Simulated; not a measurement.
Run report: H₂O, geometry relaxation

System: H₂O.
Method: RKS PBE0-D4/def2-TZVP.

Figures and captions count atoms from 1; the log counts them from 0 in places.

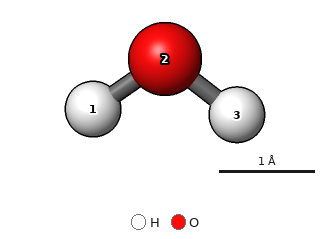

Fig. 1: The input geometry (ball-and-stick view, seen at a tilt; atoms are numbered from 1 in the order of the input). Bond lengths as drawn: H–O 0.96 Å.

Results in brief:

- outcome: converged
- total energy: −2078.3373 eV
- mean-field energy: −2078.3331 eV
- dispersion energy: −0.0043 eV
- SCF solution under orbital rotations: stable
- largest force (length of the vector) at the end: under 0.001 eV/Å
- dipole moment: 2.07 D
- hardware: 8 threads of Arm Neoverse V2, 23 GiB of memory available, shared host
- peak memory: 0.61 GiB

Input:
```yaml
crystal:
  periodic: [false, false, false]
  atoms:
    - {symbol: H, position_ang: [2.101985, 1.647176, -0.545022]}
    - {symbol: O, position_ang: [2.001921, 0.696643, -0.639631]}
    - {symbol: H, position_ang: [2.625694, 0.312247, -0.018722]}
basis:
  gaussian: {orbitals: def2-TZVP}
hamiltonian: {xc: pbe0, dispersion: d4}
relax: {f_tol: 0.005, max_steps: 200}
```

Command:
```bash
dft run in.yaml --threads 8 --pin off --events-out ev --progress --plain --max-ram 19148MiB
```

The program's output:
```
Functional definition: PBE0
  name "PBE0"
  cite "Adamo & Barone, J. Chem. Phys. 110, 6158 (1999) doi:10.1063/1.478522"
  cite "Perdew, Burke & Ernzerhof, Phys. Rev. Lett. 77, 3865 (1996) doi:10.1103/PhysRevLett.77.3865"
  parent pbe
  parameter a = 0.25
  parameter kappa = 0.804
  parameter beta = 0.06672455060314922
  exchange = (1 - a)*pbe_x(kappa = kappa, mu = beta*pi^2/3) + a*exact_x
  correlation = pbe_c(beta = beta)
239 factors; their error is unknown
mean field evaluation 1: about -2074.4207 eV, gradient 5.0e1 eV
mean field evaluation 2: about -2069.6180 eV, gradient 7.2e1 eV
mean field evaluation 4: about -2078.3293 eV, gradient 1.6e-1 eV
mean field evaluation 8: about -2078.3329 eV, gradient 2.6e-1 eV
mean field -2078.33296588 eV, -76.3773277514 hartree, gradient 1.2e-5 eV, S^2 0.000000; 0 other end points of the search recorded, 0 dependent functions left out
the calculation of the forces begins
reference -2078.33297989 eV, -76.3773282663 hartree; 5, 5 occupied and 38, 38 virtual orbitals, 239 factors
relax step   1: F+E_penalty+E_count = -2078.33722255 eV  Δ(F+E_penalty+E_count) = +0.000e0 eV  max|allowed force component| = 5.756e-2 eV/Å  Δτ_max = 0.0000 Å  (22 SCF iters, accepted)
these checks for a lower state are left out or cut short: starts, cluster_reference, orbital_swaps, neighbouring_geometries, increment
239 factors; their error is unknown
mean field evaluation 16: about -2078.3294 eV, gradient 2.7e-1 eV
mean field -2078.33306099 eV, -76.3773312468 hartree, gradient 1.2e-5 eV, S^2 0.000000; 0 other end points of the search recorded, 0 dependent functions left out
the calculation of the forces begins
reference -2078.33307499 eV, -76.3773317612 hartree; 5, 5 occupied and 38, 38 virtual orbitals, 239 factors
relax step   2: F+E_penalty+E_count = -2078.33731614 eV  Δ(F+E_penalty+E_count) = -9.359e-5 eV  max|allowed force component| = 1.440e-2 eV/Å  Δτ_max = 0.0014 Å  (27 SCF iters, accepted)
these checks for a lower state are left out or cut short: starts, cluster_reference, orbital_swaps, neighbouring_geometries, increment
239 factors; their error is unknown
mean field -2078.33307615 eV, -76.3773318037 hartree, gradient 1.2e-5 eV, S^2 0.000000; 0 other end points of the search recorded, 0 dependent functions left out
the calculation of the forces begins
reference -2078.33309015 eV, -76.3773323182 hartree; 5, 5 occupied and 38, 38 virtual orbitals, 239 factors
relax step   3: F+E_penalty+E_count = -2078.33733147 eV  Δ(F+E_penalty+E_count) = -1.533e-5 eV  max|allowed force component| = 5.455e-3 eV/Å  Δτ_max = 0.0008 Å  (28 SCF iters, accepted)
these checks for a lower state are left out or cut short: starts, cluster_reference, orbital_swaps, neighbouring_geometries, increment
239 factors; their error is unknown
mean field evaluation 32: about -2078.3294 eV, gradient 2.5e-1 eV
mean field -2078.33307681 eV, -76.3773318281 hartree, gradient 1.2e-5 eV, S^2 0.000000; 0 other end points of the search recorded, 0 dependent functions left out
the calculation of the forces begins
reference -2078.33309082 eV, -76.3773323428 hartree; 5, 5 occupied and 38, 38 virtual orbitals, 239 factors
relax step   4: F+E_penalty+E_count = -2078.33733263 eV  Δ(F+E_penalty+E_count) = -1.165e-6 eV  max|allowed force component| = 4.454e-5 eV/Å  Δτ_max = 0.0002 Å  (27 SCF iters, accepted)
```

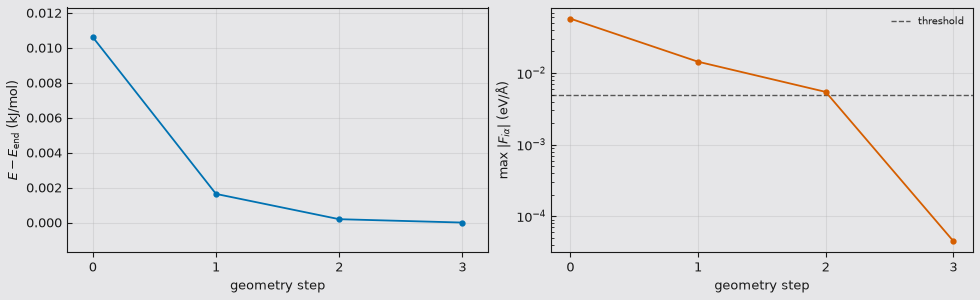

Fig. 2: Progress of the relaxation, step by step (the first geometry is step 0 here and step 1 in the log). Over 3 geometry steps the energy falls by 0.01 kJ/mol. The largest force component goes from 0.058 to under 0.0001 eV/Å. No atom moves by more than 0.005 Å after the best rigid fit.

```
239 factors; their error is unknown
mean field -2078.33307681 eV, -76.3773318281 hartree, gradient 1.2e-5 eV, S^2 0.000000; 1 other end points of the search recorded, 0 dependent functions left out
the calculation of the forces begins
reference -2078.33309082 eV, -76.3773323428 hartree; 5, 5 occupied and 38, 38 virtual orbitals, 239 factors
Total energy: -2078.33734664 eV, -76.3774887413 hartree
Atom 0 at     2.103041     1.645484    -0.543966 Å, force     0.000004     0.000045     0.000004 eV/Å
Atom 1 at     2.001307     0.696183    -0.640238 Å, force    -0.000032    -0.000027    -0.000031 eV/Å
Atom 2 at     2.625252     0.314400    -0.019171 Å, force     0.000027    -0.000018     0.000027 eV/Å
Dipole moment:     0.267578     0.209260     0.264503 e Å
```

Trajectory as extended XYZ (Å, eV, eV/Å), 4 frames, from step=1 to step=4:
```
3
Properties=species:S:1:pos:R:3:forces:R:3 step=1 energy=-2078.33722
H     2.1020    1.6472   -0.5450    0.0125  -0.0576   0.0127
O     2.0019    0.6966   -0.6396    0.0137   0.0131   0.0135
H     2.6257    0.3122   -0.0187   -0.0262   0.0444  -0.0262
3
Properties=species:S:1:pos:R:3:forces:R:3 step=2 energy=-2078.33732
H     2.1025    1.6461   -0.5445    0.0077  -0.0102   0.0077
O     2.0017    0.6965   -0.6398   -0.0060  -0.0042  -0.0059
H     2.6253    0.3135   -0.0191   -0.0017   0.0144  -0.0018
3
Properties=species:S:1:pos:R:3:forces:R:3 step=3 energy=-2078.33733
H     2.1029    1.6455   -0.5441    0.0022   0.0036   0.0022
O     2.0014    0.6963   -0.6401   -0.0055  -0.0044  -0.0054
H     2.6252    0.3142   -0.0192    0.0032   0.0008   0.0032
3
Properties=species:S:1:pos:R:3:forces:R:3 step=4 energy=-2078.33733
H     2.1030    1.6455   -0.5440    0.0000   0.0000   0.0000
O     2.0013    0.6962   -0.6402    0.0000   0.0000   0.0000
H     2.6253    0.3144   -0.0192    0.0000   0.0000   0.0000
```

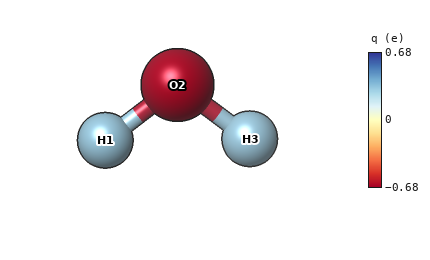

Fig. 3: Mulliken charges, as the colour of each atom (ball-and-stick view, seen at a tilt; atoms are numbered from 1 in the order of the input; Mulliken charges depend strongly on the basis). By element: H +0.32 and O −0.65 e.

Run time: the PBE0-D4/def2-TZVP relaxation behind this (3 atoms in its input) needed 0.4 s on 8 threads of Arm Neoverse V2. The machine was shared, and the program was a development build.
